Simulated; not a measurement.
# Charge state −1 of Be_Ga in GaN (P6_3mc), part 2 of 2

Wanted: the geometry of Be_Ga at charge −1 in GaN (P6_3mc), and the states that it brings. We take a cell of 72 host atoms with 1 Ga taken out and 1 Be put in.

Plane-wave PAW DFT, r2SCAN; relaxation and single points of a defect supercell at fixed charge in a uniform background.

So far: The structure; Geometry, r2SCAN.

## 2. Geometry, r2SCAN (continued)

Level of this step: plane-wave PAW DFT, r2SCAN; relaxation of all atoms of a defect supercell at fixed charge in a uniform background; PAW set soft_1.

Relaxation path:

| step | energy less that of the first step (eV) | largest force component (eV/Å) |
| --- | --- | --- |
| 1 | 0.0000 | 1.8204 |
| 2 | -1.6053 | 0.8296 |
| 3 | -2.1113 | 0.0616 |
| 4 | -2.1113 | 0.0759 |
| 5 | -2.1113 | 0.0614 |
| 6 | -2.1113 | 0.0752 |
| 7 | -2.1136 | 0.0106 |

Relaxation steps 4, 6 were tried and not accepted.

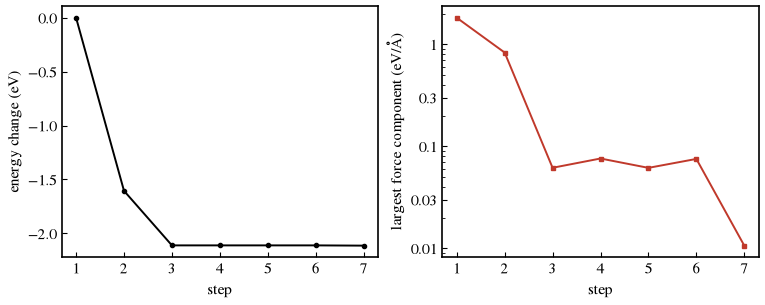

Energy and largest force along the relaxation.

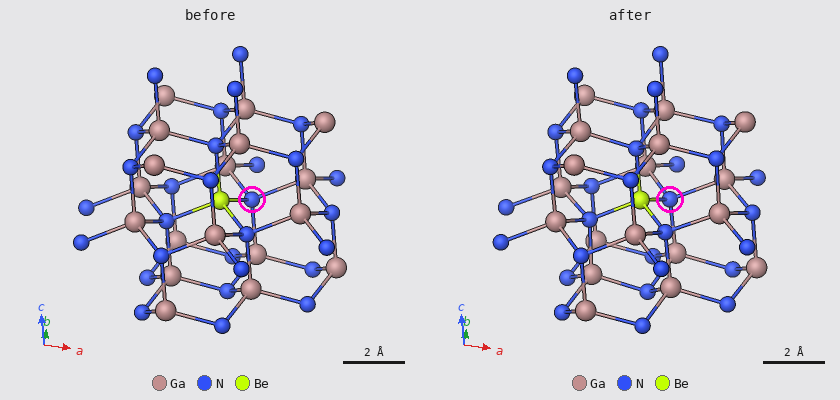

Before and after: the atoms that start within 5 Å of the centre. N43, which moves most, is ringed if it is among them.

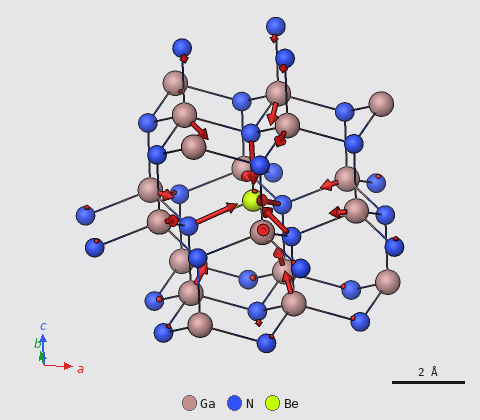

Displacements in the relaxation from the typed sites near the centre, exaggerated, the mean shift taken out; the longest in the cell stands for 0.12 Å.

The atoms that moved most (Å, from the sites as typed, ahead of the random displacement, the mean shift of all atoms taken out):

| atom | dx | dy | dz | length |
| --- | --- | --- | --- | --- |
| N43 | -0.007 | -0.108 | 0.041 | 0.116 |
| N11 | 0.090 | 0.060 | 0.041 | 0.115 |
| N35 | -0.093 | 0.053 | 0.042 | 0.115 |
| N40 | 0.004 | -0.002 | -0.114 | 0.114 |
| Ga9 | 0.028 | 0.014 | 0.056 | 0.064 |
| Ga41 | 0.001 | -0.030 | 0.056 | 0.064 |
| Ga45 | 0.002 | -0.041 | -0.048 | 0.063 |
| Ga13 | 0.037 | 0.019 | -0.048 | 0.063 |

The largest force component ends at 0.0106 eV/Å, within the tolerance of 0.02 eV/Å. The energy fell by 2.11 eV, counted from the randomly displaced start.

Neighbours of Be34 at the end:

```
atom  distance (Å)
 N40         1.828
 N35         1.832
 N43         1.835
 N11         1.836
Ga45         3.106
Ga13         3.107
Ga37         3.108
Ga41         3.124
 Ga9         3.124
Ga33         3.125
Ga58         3.132
Ga26         3.134
 Ga2         3.135
Ga66         3.136
Ga42         3.142
Ga10         3.142
```

## 3. Single point

Defect states can disperse in a cell of this size, so the energy is taken again at a 2×2×2 shifted mesh, on the relaxed structure. This run also reports how far each state near the gap is spread.

The sampling is now a 2×2×2 shifted mesh.

qm1.point/input.yaml

```yaml
crystal:
  checkpoint: "../qm1.relax.run"
  host: checkpoint
total_charge: -1
basis:
  ecutwfc: 500
  xc_grid: 2
hamiltonian:
  xc: r2scan
  pseudopotentials: { kind: paw, paw: { folder: soft_1 } }
kpoints:
  mp_grid: { grid: [2, 2, 2], shift: [0.5, 0.5, 0.5] }
scf:
  occupations: { method: fermi_dirac, width: 0.01 }
  max_iter: 60
output:
  forces: true
  eigenvalues: true
  charged_corrections:
    epsilon: [5.83, 5.83, 6.02]
    static_epsilon: [10.1, 10.1, 11.19]
    defect_position: [0.444444, 0.555556, 0.499553]
  eigenstates: { localisation: true }
  populations: true
  band_densities: [{ bands: [v1, v1] }, { bands: [c1, c1] }]
  write_density: true
  write_potential: true
  volumetric_format: npy
  elf: true
checkpoint:
  read: "../qm1.relax.run"
  write: "../qm1.point.run"
  compress: false
  write_wavefunctions: false
  write_every: 100000
```

Started as:

```sh
$ dft run input.yaml --threads 4 --pin off --max-ram 15073MiB --backend cpu --events-out ev --progress --plain --runs-dir out
```

Numbers of over 12 decimals in the logs are rounded to 6 here.

The log of the run:

```text
[...]
crystal.checkpoint: the structure is that of <dir>, a `relax` run, at its step 7: its result, under r2scan at a charge of -1 e; 72 atoms read, 0 with a starting moment; crystal.structure_sha256 for this input is
[...]
Crystal: 72 atoms, lattice volume = 818.845 Å³
Basis set: ecut = 500 eV, 20899 PW (Γ), exchange–correlation on 144×144×160 points (8 copies of the dense FFT grid, shifted against one another)
Bands: 391, of which v1, the nominal top of the filled ones, is band 319 counted from 1 (318 counted from 0)
Symmetry: 1 space group operations
[...]
k-points: 4 of 8 (time reversal used)
[...]
Stability of the state it starts from, as read at its close in the unpolarized treatment: not read negative (Ritz values of 1 − χ₀K, real part plus size of imaginary part, from 1.2 to 1.5, by its mixing steps under no symmetry)
[...]
SCF iter   7: F=-146642.649421 eV  HF=-146642.649421 eV  |F-HF|=2.76e-8  |Δ(HF+E_count)|=   6.57e-8  Δρ=2.56e-6  dr2=4.91e-8  dr2_τ=6.46e-9  ethr=1.57e-11  ⟨swp⟩=7.5  Hψ=10049  notcnv=0
SCF 1 converged in 7 iterations: F = -146642.649421 eV  dr2 = 4.91e-8
[...]
SCF converged after 7 iterations
Free energy (F): -146642.649421 eV
[...]
Internal energy: -146642.649421 eV  (E = F + TS)
E sigma→0 (E₀):  -146642.649421 eV
Fermi energy:    10.875288 eV
[...]
--- Forces (eV/Å), atoms counted from 1 ---
  atom   1  Ga    -0.01059324     0.00500077    -0.00495918
  atom   2  Ga     0.00638091     0.00972259     0.00317552
  [... 6 atoms left out ...]
  atom   9  Ga    -0.01192211     0.00138435    -0.00373920
  [... 1 atom left out ...]
  atom  11  N      0.00694752    -0.09424682     0.02696522
  [... 1 atom left out ...]
  atom  13  Ga    -0.00282181     0.00617217    -0.00456017
  [... 19 atoms left out ...]
  atom  33  Ga    -0.01105813     0.00015551     0.00550800
  atom  34  Be    -0.04028715     0.01884495    -0.02971121
  atom  35  N      0.01791946    -0.00174519    -0.00288203
  [... 4 atoms left out ...]
  atom  40  N     -0.01326115     0.00596035    -0.00141273
  atom  41  Ga    -0.00932093    -0.00481034    -0.00182341
  [... 1 atom left out ...]
  atom  43  N      0.08887920     0.04754250     0.02563705
  [... 1 atom left out ...]
  atom  45  Ga    -0.00623490     0.00431485    -0.00401539
  [... 27 atoms left out ...]
  max |Σ_I F_I| component: 1.17e-2 eV/Å
[...]
F Makov-Payne    = n/a  (the rows are of the electrons' constant alone; dft place-levels tells what screens the charge)
[...]
--- Band table (eV) ---
[...]
[... further k-points left out ...]
--- Löwdin populations: 72 sites ---
  site symbol       q [e]
     0     Ga     12.1634
     1     Ga     12.1754
  [... 6 atoms left out ...]
     8     Ga     12.1783
  [... 1 atom left out ...]
    10      N      5.9843
  [... 1 atom left out ...]
    12     Ga     12.1747
  [... 19 atoms left out ...]
    32     Ga     12.1781
    33     Be      0.4329
    34      N      5.9859
  [... 4 atoms left out ...]
    39      N      5.9888
    40     Ga     12.1783
  [... 1 atom left out ...]
    42      N      5.9845
  [... 1 atom left out ...]
    44     Ga     12.1747
  [... 27 atoms left out ...]
  spilling = 0.002090 (of n_electrons = 638.000000)
--- Band densities, each state counted as filled ---
  window                                       electrons  max residual (eV)  cut levels
  bands: [v1, v1]                               2.000000             1.2e-9           0
  bands: [c1, c1]                               2.000000             1.3e-4           0
```

It took 3.4 min on 4 threads of Arm Neoverse V1, shared host; peak memory 7.1 GiB.

Under r2SCAN at a 2×2×2 shifted mesh the largest force component on this structure is 0.09 eV/Å.

States next to the filling edge at the first k-point, on the run's own zero (eigenstates.tsv). The participation number counts the atoms that a state is spread over, of 72; bands count from 0.

| spin | band | energy (eV) | occupation | participation | largest share on | share |
| --- | --- | --- | --- | --- | --- | --- |
| both | 313 | 8.670 | 2.00 | 39.9 | N35 | 0.05 |
| both | 314 | 8.716 | 2.00 | 39.0 | N43 | 0.06 |
| both | 315 | 8.749 | 2.00 | 45.8 | N35 | 0.04 |
| both | 316 | 8.773 | 2.00 | 37.5 | N11 | 0.06 |
| both | 317 | 8.991 | 2.00 | 41.9 | N40 | 0.06 |
| both | 318 | 9.041 | 2.00 | 39.7 | N35 | 0.06 |
| both | 319 | 13.138 | 0.00 | 68.5 | N7 | 0.02 |
| both | 320 | 13.888 | 0.00 | 59.9 | N23 | 0.03 |
| both | 321 | 13.966 | 0.00 | 59.0 | N68 | 0.03 |
| both | 322 | 14.192 | 0.00 | 67.1 | Ga17 | 0.02 |
| both | 323 | 14.209 | 0.00 | 66.5 | Ga54 | 0.02 |

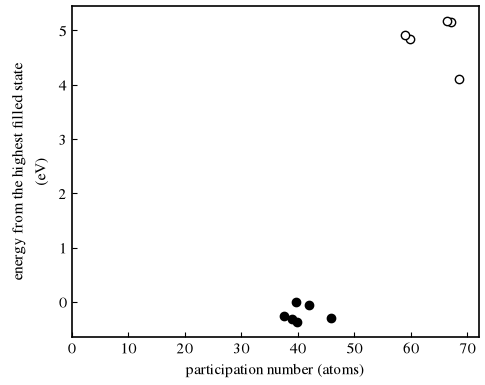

States next to the filling edge at the first k-point: energy against spread. Filled marks are occupied, open marks empty.

Under r2SCAN at the first k-point of a 2×2×2 shifted mesh, the highest filled state is spread over 40 of 72 atoms, and the lowest empty one, 4.10 eV above it, is spread over 69 of 72 atoms.

Valence electrons by atom (Löwdin), nearest atoms first, with the excess over far atoms of the same element, which can also hold differences between inequivalent host sites (the log counts sites from 0):

| atom | distance from the centre (Å) | electrons | excess |
| --- | --- | --- | --- |
| Be34 | 0.01 | 0.433 | - |
| N35 | 1.83 | 5.986 | 0.160 |
| N43 | 1.83 | 5.985 | 0.159 |
| N11 | 1.83 | 5.984 | 0.158 |
| N40 | 1.84 | 5.989 | 0.163 |
| Ga41 | 3.11 | 12.178 | 0.016 |
| Ga9 | 3.11 | 12.178 | 0.016 |
| Ga33 | 3.11 | 12.178 | 0.015 |

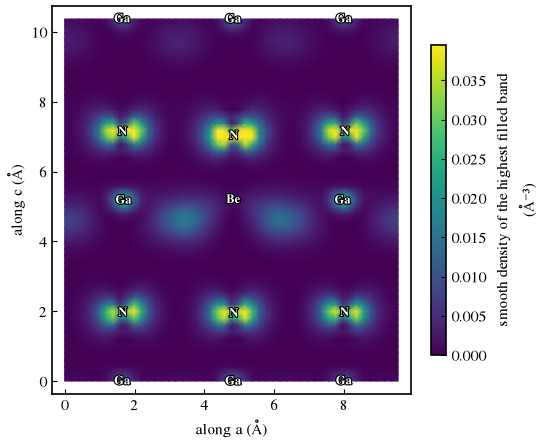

Smooth density of the highest filled band in the ac plane at fractional y = 0.556, through the centre, with atoms of Ga and N and Be within 0.45 Å of it.

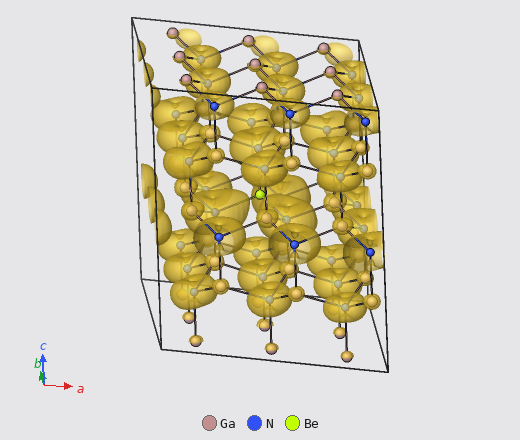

Surface of smooth density of the highest filled band = 0.0052 Å⁻³, which holds about 70 % of the integral of its size.

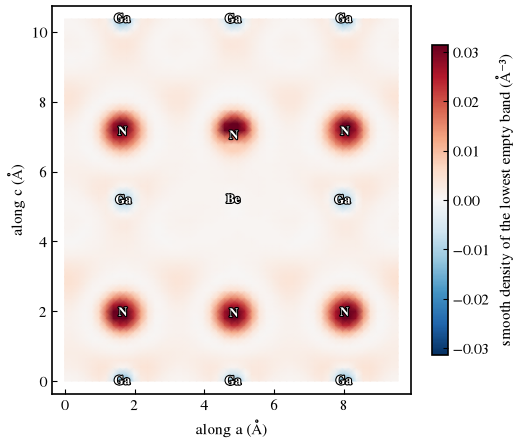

Smooth density of the lowest empty band in the ac plane at fractional y = 0.556, through the centre, with atoms of Ga and N and Be within 0.45 Å of it.

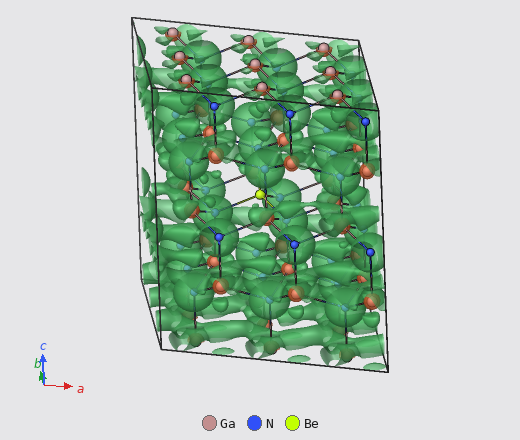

Surfaces of smooth density of the lowest empty band = ±0.0033 Å⁻³, which hold about 50 % of the integral of its size. The two colours are the two signs.

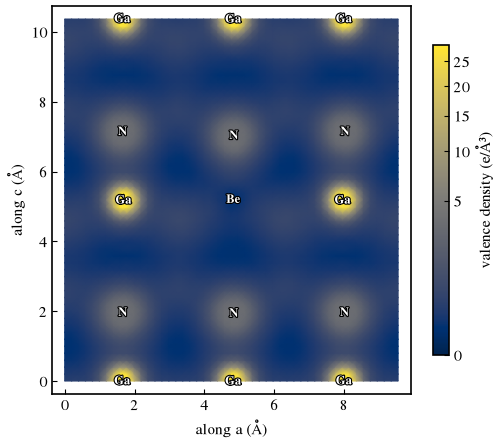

Valence density in the ac plane at fractional y = 0.556, through the centre, with atoms of Ga and N and Be within 0.45 Å of it. It is the smooth field of the valence electrons, not physical close to the nuclei. The colour scale is stretched toward low values.

From the caveats of place-levels on the r2SCAN run of this state at a 2×2×2 shifted mesh, each cut to its opening words:

- charge −1: how wide its charge is, is not read beside other atoms or cores, and a band state would take no correction

## 4. What came out

| Item | Value |
| --- | --- |
| charge | −1 |
| total moment | none, the run has no spin polarisation |
| energy gained in the first finished relaxation of this state as set up | 2.11 eV, from the randomly displaced start |
| largest displacement from the ideal sites | 0.12 Å |
| neighbours of Be34 | N 1.83, N 1.83, N 1.84, N 1.84, Ga 3.11, Ga 3.11, Ga 3.11, Ga 3.12, Ga 3.12, Ga 3.12, Ga 3.13, Ga 3.13, Ga 3.14, Ga 3.14 Å |
| move of Be34 off its site | 0.01 Å |
| highest filled state at the first k-point | spread over 40 of 72 atoms |
| lowest empty state at the first k-point | 4.10 eV above it, spread over 69 of 72 atoms |

What this shows: At charge −1 the cell relaxes by 2.11 eV from its start (a figure that depends in part on that start) in its first finished relaxation; after the last one (r2SCAN) atoms stand up to 0.12 Å from the ideal sites; at the first k-point the highest filled state is spread over 40 of 72 atoms and the lowest empty one lies 4.10 eV above it. place-levels (r2SCAN) holds charge −1 at 0 μB, and puts (0/−1) at 0.07 eV above the valence top, with a gap of 2.35 eV. The energy fell by 2.114 eV from the randomly displaced start; against the sites as typed, N43 ends farthest off, by 0.12 Å, once the mean shift is taken out. Against a neutral run at the same places, place-levels reads the difference in charge as wide (3.07 Å where it is widest against the cell, wide from 1.43 Å); the carrier so read can be that of either run. What this leaves open: r2SCAN makes the gap too small and tends to spread out bound carriers.

[Logs are printed without paths, hosts, clocks, repeated set-up lines and the standing remarks that a program may print on its own settings, such as how far it seeks lower states.]

[Hosts, paths, dates, database ids (printed as entryN), source tags and the programs' standing remarks are cut or masked in the printed files.]

[A defect's name tells the site on which it was built; relaxed atoms can leave that site.]

[For some hosts the program warned that the k-mesh of the response run may be too coarse for force constants and the static dielectric constant; such warnings are not shown here.]
